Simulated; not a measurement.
# A test for a periodic distortion in a T-TiTe2 monolayer in a cell of 3 units

Aim: test whether a periodic distortion survives relaxation in a T-TiTe2 monolayer in a cell of 3 units, and see what it does to the bands. Spin–orbit coupling is left out of the bands unless a step names it.

Program: an electronic-structure code. Level of theory: DFT, PBE, plane-wave PAW, default files, scalar-relativistic, in the first sound run; inputs show where later runs differ. Results are calculated unless marked as measured.

## Step 1: The starting structure

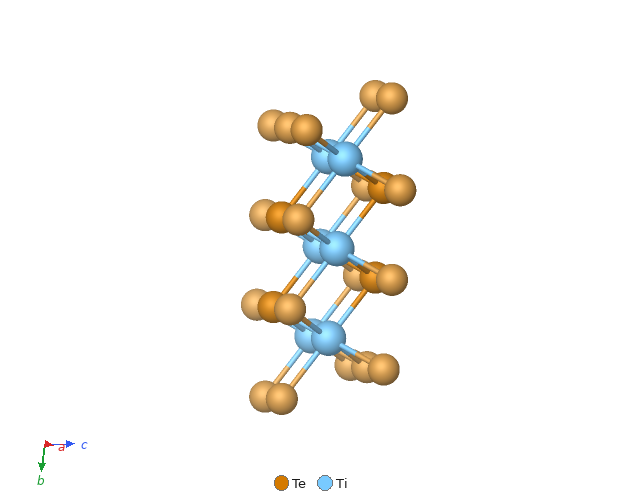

The starting structure, seen from the side, with the c axis across the page (tellurium orange, titanium blue). 1×2×1 cells are drawn. Some periodic images of atoms are drawn too.

The cell holds 3 atoms: 2 Te and 1 Ti. Its edges and angles: a = 3.777 Å, b = 3.777 Å, c = 18.415 Å, α = 90.0°, β = 90.0°, γ = 120.0°. It derives from TiTe2. How the cell was made: sheets cut from a layered crystal; 1 sheet. Regions: L1, 1 atom (1 Te); L2, 1 atom (1 Ti); L3, 1 atom (1 Te). Vacuum lies along c.

## Step 2: The plain sheet

The plain sheet, as typed and not relaxed, is the reference.

input.yaml reads:

```yaml
crystal:
  lattice:
    - [3.777, 0.0, 0.0]
    - [-1.8885, 3.27097795, 0.0]
    - [0.0, 0.0, 18.4153488]
  atoms:
    - { symbol: Te, position: [0.666666667, 0.333333333, 0.592731037] }
    - { symbol: Ti, position: [0.0, 0.0, 0.5] }
    - { symbol: Te, position: [0.333333333, 0.666666667, 0.407268963] }
kpoints:
  mp_grid: { grid: [18, 18, 1] }
  band_path:
    path:
      - [0.3333333333333, 0.3333333333333, 0.0]
      - [0.0, 0.0, 0.0]
      - [0.5, 0.0, 0.0]
      - [0.3333333333333, 0.3333333333333, 0.0]
    npoints: 20
scf:
  occupations: { method: fermi_dirac, width: 0.02 }
  n_extra_bands: 8
hamiltonian:
  xc: pbe
  pseudopotentials: { kind: paw }
output:
  forces: true
  write_potential: true
  volumetric_format: []
  dos:
    projected: true
    de: 0.05
    e_range: [-30, 12]
    method: { smearing: { sigma: 0.08, scheme: gaussian } }
  fatbands: true
```

Launch:

```console
dft run input.yaml --threads 8 --pin off --max-ram 14336MiB --backend cpu --events-out ev --progress --plain --runs-dir out
```

Numbers of over 12 decimals in the logs are rounded to 6 here.

Log:

```text
scf.n_extra_bands = 8 over 22 filled bands (N_el = 44.0): the run solves 30 bands
Engine: dft, aarch64-unknown-linux-gnu
Pseudopotentials: kind: paw
Pseudopotential: Te, paw, valence charge 16, recommended cutoff 420 eV (normal), Te.paw
Pseudopotential: Ti, paw, valence charge 12, recommended cutoff 420 eV (normal), Ti.paw
Functional definition: PBE
  parameter kappa = 0.804
  parameter beta = 0.066725
  exchange = pbe_x(kappa = kappa, mu = beta*pi^2/3)
  correlation = pbe_c(beta = beta)
Crystal: 3 atoms, lattice volume = 227.512 Å³
Basis set: ecut = 420 eV, 4441 PW (Γ), exchange–correlation on 54×54×250 points (8 copies of the dense FFT grid, shifted against one another)
Bands: 30, of which v1, the nominal top of the filled ones, is band 22 counted from 1 (21 counted from 0)
Symmetry: 12 space group operations
Space group: P-3m1 (ITA 164), of the structure as read, at distance tolerance 6.1e-5 Å
k-points: 37 of 324
Non-local potential: Te, projectors of the file, l = 0: 2, l = 1: 2, l = 2: 2, l = 3: 2
Non-local potential: Ti, projectors of the file, l = 0: 3, l = 1: 2, l = 2: 3, l = 3: 1
PAW form: soft (Blöchl's): semilocal exchange-correlation on the pseudo side does not see the compensation charge
PAW one-centre angular grid: Te, 590 points (default); XC on 64 Gauss nodes
PAW one-centre angular grid: Ti, 590 points (default); XC on 64 Gauss nodes
Initial density: superposition of atomic densities (neutral atoms: chi_scale 0, normalization atom), corrected by the library's trained network
Initial wavefunctions: pseudopotential atomic-orbital guess
Functional: x = pbe(κ = 0.804, μ = 0.219515), c = pbe(β = 0.066725)
SCF iter   1: F=—  HF=-16461.653158 eV  |F-HF|=—  |Δ(HF+E_count)|=         —  Δρ=2.74e-3  dr2=4.28e-2  ethr=1.77e-3  ⟨swp⟩=9.5  Hψ=5907  notcnv=0  defer=2
preconditioner: auto → LDOS  [metal: Δε(μ)=0.010 eV  Ē_g=7.592 eV  σ=0.020 eV  W_gap=0.12  n_scr=42 (ndim 8)  ℏωp=9.8 eV  f_vac=0.612  D(μ)=1.50/eV (n_scr^D=6)  β→1.0]
SCF iter   2: F=—  HF=-16461.658870 eV  |F-HF|=—  |Δ(HF+E_count)|=   5.71e-3  Δρ=3.16e-3  dr2=7.70e-2  ethr=9.72e-5  ⟨swp⟩=4.0  Hψ=2508  notcnv=0  defer=111
SCF iter   3: F=—  HF=-16461.651288 eV  |F-HF|=—  |Δ(HF+E_count)|=   7.58e-3  Δρ=4.02e-4  dr2=9.51e-4  ethr=9.72e-5  ⟨swp⟩=2.6  Hψ=1452  notcnv=0  defer=111
SCF iter   4: F=—  HF=-16461.651193 eV  |F-HF|=—  |Δ(HF+E_count)|=   9.53e-5  Δρ=2.12e-4  dr2=1.62e-4  ethr=2.16e-6  ⟨swp⟩=2.0  Hψ=1881  notcnv=0  defer=111
SCF iter   5: F=—  HF=-16461.651154 eV  |F-HF|=—  |Δ(HF+E_count)|=   3.87e-5  Δρ=3.82e-5  dr2=8.48e-6  ethr=3.69e-7  ⟨swp⟩=2.1  Hψ=1631  notcnv=0  defer=111
SCF iter   6: F=—  HF=-16461.651095 eV  |F-HF|=—  |Δ(HF+E_count)|=   5.93e-5  Δρ=1.39e-5  dr2=3.65e-7  ethr=1.93e-8  ⟨swp⟩=2.5  Hψ=1822  notcnv=0  defer=111
SCF iter   7: F=-16461.651095 eV  HF=-16461.651095 eV  |F-HF|=6.59e-8  |Δ(HF+E_count)|=   5.32e-7  Δρ=2.82e-6  dr2=9.58e-9  ethr=2.27e-10  ⟨swp⟩=17.5  Hψ=8881  notcnv=0
SCF 1 converged in 7 iterations: F = -16461.651095 eV  dr2 = 9.58e-9
  greatest PAW one-centre occupation: 0.999 electrons in one spin orbital (limit 2), on the Ti atom at site 1 (counted from 0), in its partial waves of l = 0
NSCF: frozen V_eff on 61 k-points
WARN: The output density's exchange-correlation potential varies sharply where the density is thin. Do not read a vacuum level from v_tot or v_xc, or from such a field of the output density. On a cell that repeats whose density bears no net charge and no dipole along the vacuum's axis use v_es (v_loc + v_h of the components); under efield.dipole_correction with no amplitude use v_es + v_field, which holds any externa [...]
SCF converged after 7 iterations
Free energy (F): -16461.651095 eV
Harris-Foulkes:  -16461.651095 eV  (|F-HF|=6.59e-8)
Internal energy: -16461.649196 eV  (E = F + TS)
E sigma→0 (E₀):  -16461.650146 eV
Entropy (-TS):   -0.001899 eV (-0.633 meV/atom)
Fermi energy:    0.476413 eV
--- Per-component energies (eV) ---
  E_band       = -1095.832966
  E_kinetic    = 632.453239
  E_local      = -25193.673826  (includes V_loc(G=0)·N_el)
  E_nonlocal   = -612.115058
  E_hartree    = 12669.357978
  E_xc         = -346.056556
  E_vxc        = -330.194860  (∫ρ·V_xc dr)
  E_paw        = -10372.459986  (= ΣΔE_a)
  E_vpaw       = -931.014296  (= ΣTr[D̂ρ^β])
  E_aug_tail   = -0.000213  (compensation charges beyond the density's cutoff)
  E_ewald      = 6760.845226
  E_smearing   = -0.001899  (= −TS)
  E_closure    = 0.000000  (closes the sum)
  Σ components = -16461.651095   (vs F -16461.651095, Δ=0.00e0)
--- Forces (eV/Å), atoms counted from 1 ---
  atom   1  Te     0.00000000     0.00000000     0.20478304
  atom   2  Ti     0.00000000     0.00000000     0.00000000
  atom   3  Te     0.00000000    -0.00000000    -0.20478304
  max |Σ_I F_I| component: 0.00e0 eV/Å
--- Band table (eV; the first three rows and the last of 37) ---
  k-point 0: bands = [... 18 lower, -1.1398, -0.8648, 0.8342, 0.8342, 1.0018, 1.5061, 1.5061, 3.8280, ... 4 higher]
  k-point 1: bands = [... 18 lower, -1.1342, -0.6901, 0.6242, 0.7117, 0.9416, 1.5468, 1.5974, 3.5961, ... 4 higher]
  k-point 2: bands = [... 18 lower, -1.1207, -0.4974, 0.0303, 0.4660, 0.8877, 1.6142, 1.7476, 3.1472, ... 4 higher]
  k-point 36: bands = [... 18 lower, -3.1746, -2.2019, -1.4670, -1.4670, 1.4303, 1.6565, 1.6565, 2.8755, ... 4 higher]
```

Run time: 4.1 s. Hardware: 8 threads of Arm Neoverse V2, shared host; peak memory 0.82 GiB; 27 s of CPU time.

Numbers from this step:

| Property | Result |
| --- | --- |
| free energy | -16461.6511 eV |
| energy at zero smearing | -16461.6501 eV |
| smearing term TS | 0.001899 eV |
| Fermi energy | 0.4764 eV |
| symmetry operations | 12 |
| zero of energy | Fermi level |
| share of occupied states in no projected shell | 0.0119 of the occupied states in the window |
| DOS at the Fermi level | 1.437 states/eV/cell |
| work function, upper face | 4.845 eV |
| work function, lower face | 4.845 eV |

The electronic bands at the labelled points (eV, zero at the Fermi level; # counts the bands kept):

| point | #3 | #4 | #5 | #6 | #7 | #8 | #9 | #10 |
| --- | --- | --- | --- | --- | --- | --- | --- | --- |
| K | -3.65 | -2.68 | -1.94 | -1.94 | 0.95 | 1.18 | 1.18 | 2.40 |
| Γ | -1.62 | -1.34 | 0.36 | 0.36 | 0.53 | 1.03 | 1.03 | 3.35 |
| M | -2.30 | -1.84 | -1.77 | -0.77 | -0.12 | 1.11 | 1.43 | 2.98 |
| K | -3.65 | -2.68 | -1.94 | -1.94 | 0.95 | 1.18 | 1.18 | 2.40 |

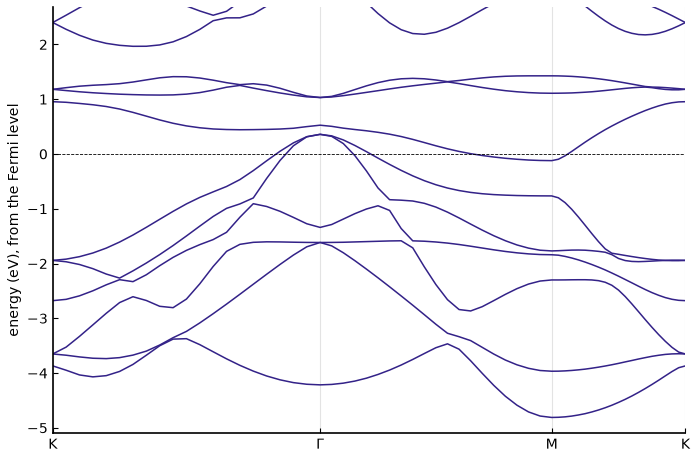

Electronic bands along the path.

Maxima picked by a test of local sharpness, so broad peaks and shoulders can be missing; peaks within 0.45 eV of a curve's cut are left out. Valence peaks, by row:

| photon energy (eV) | binding energy (eV) | height (% of the maximum within 13 eV) | main shell | its share (%) |
| --- | --- | --- | --- | --- |
| 21.2 | 10.5 | 4.214 | Ti 3d | 50.5 |
| 21.2 | 3.7 | 63.6 | Te 5p | 89.26 |
| 21.2 | 1.75 | 100 | Te 5p | 74.23 |
| 21.2 | 1 | 61.68 | Te 5p | 85.59 |
| 100 | 10.5 | 28.14 | Te 5s | 70.35 |
| 100 | 3.65 | 29.89 | Ti 3d | 81.61 |
| 100 | 1.75 | 100 | Ti 3d | 94.34 |
| 100 | 0.15 | 29.88 | Ti 3d | 97.47 |
| 1487 | 10.5 | 96.06 | Te 5s | 96.82 |
| 1487 | 3.7 | 78.69 | Te 5p | 89.24 |
| 1487 | 1.75 | 100 | Te 5p | 91.83 |
| 1487 | 1 | 68.91 | Te 5p | 94.78 |
| 5950 | 10.5 | 100 | Te 5s | 98.22 |
| 5950 | 3.7 | 53.16 | Te 5p | 86.79 |
| 5950 | 1.75 | 64.55 | Te 5p | 93.47 |
| 5950 | 1 | 45.09 | Te 5p | 95.16 |

From the Fermi level. Planar mean, electrostatic potential against z:

| z (Å) | planar mean, electrostatic potential (eV) |
| --- | --- |
| 0 | 4.85 |
| 2 | 4.85 |
| 4 | 4.84 |
| 6 | 3.97 |
| 8 | -3.26 |
| 10 | -4.32 |
| 12 | 1.98 |
| 14 | 4.84 |
| 16 | 4.85 |
| 18 | 4.85 |

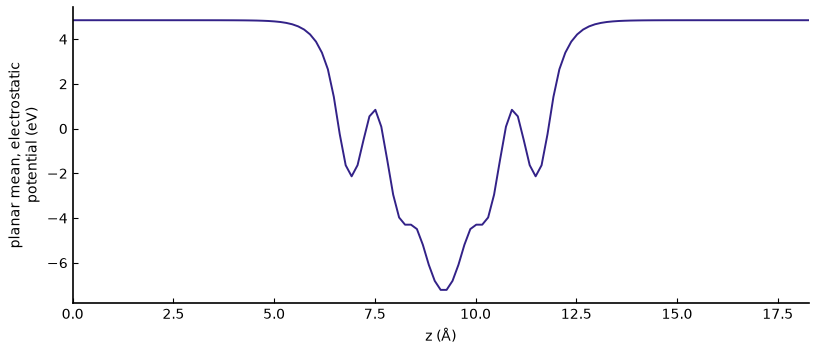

Planar mean, electrostatic potential, plotted against z.

The spectra weight each projected shell by its atomic cross section (Dirac–Hartree–Slater) and angular factor, for linear light with the analyser at 10° from the polarisation. Broadening, on top of any smearing of the DOS itself: a Gaussian of 0.2 eV and a Lorentzian of 0.2 eV plus 0.05 times the binding energy (full widths), Fermi edge at 300 K. Each atom is damped by exp[−depth/(λ cos θ)], θ = 30° from the normal, λ from the universal curve. Curves are cut 10 eV under the photon energy, above any shell that the free atom's threshold puts out of reach, or at the lower edge of the window: 11.2 eV at 21.2 eV, 13.7 eV at 100 eV, 13.7 eV at 1486.7 eV and 13.7 eV at 5950 eV. Dipole terms alone, which is rough above 3 keV; no background, satellites or final-state effects.

How the area divides among the shells (%):

| shell | 21.2 eV | 100 eV | 1486.7 eV | 5950 eV |
| --- | --- | --- | --- | --- |
| Te 5s | 0.4 | 14.4 | 37.4 | 49.7 |
| Te 5p | 79.5 | 5.4 | 58.9 | 48.8 |
| Ti 4s | 0.2 | 1.3 | 1.7 | 1.4 |
| Ti 3d | 19.8 | 78.8 | 1.9 | 0.1 |

At the Fermi level the DOS is 1.44 states/eV a cell, and on the broadened curves Ti 3d holds 76 % of the total there.

(Part 1 of 4 ends here.)

[Logs are printed without paths, hosts, clocks, repeated set-up lines and the standing remarks that a program may print on its own settings, such as how far it seeks lower states.]

[Hosts, paths, dates, database ids (printed as entryN), source tags and the programs' standing remarks are cut or masked in the printed files.]

[Maps of the electrostatic potential energy from the program leave out the sawtooth potential of an applied field or a dipole correction, so their vacuum need not be flat; work functions include it.]
